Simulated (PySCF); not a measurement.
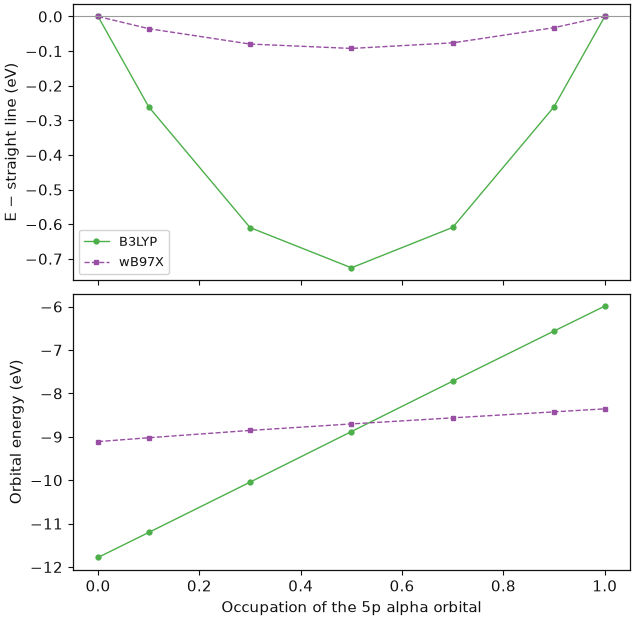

One 5p alpha orbital of neutral antimony ([Kr] 4d¹⁰ 5s² 5p³) is emptied in steps. The plot gives the energy less the straight line between the integer ends; the lower panel gives the orbital energy. PySCF, jorge-DZP-DKH, spin-free X2C-1e, unrestricted single determinants, no spin-orbit coupling.

What do the curves say about each method?

B3LYP: convex (delocalisation error), largest departure −0.73 eV, removal energy 8.882 eV, orbital energy from −5.99 eV when full to −11.8 eV when empty; wB97X: convex (delocalisation error), largest departure −0.092 eV, removal energy 8.714 eV, orbital energy from −8.36 eV when full to −9.11 eV when empty. The measured removal energy is 8.608 eV. The exact energy is a straight line between whole electron numbers.

Cost: of two timed runs behind this, the shorter took 7.4 s of wall time and the longer 9.2 s, on one thread of Arm Neoverse V1. The hosts were shared, so the times are rough.
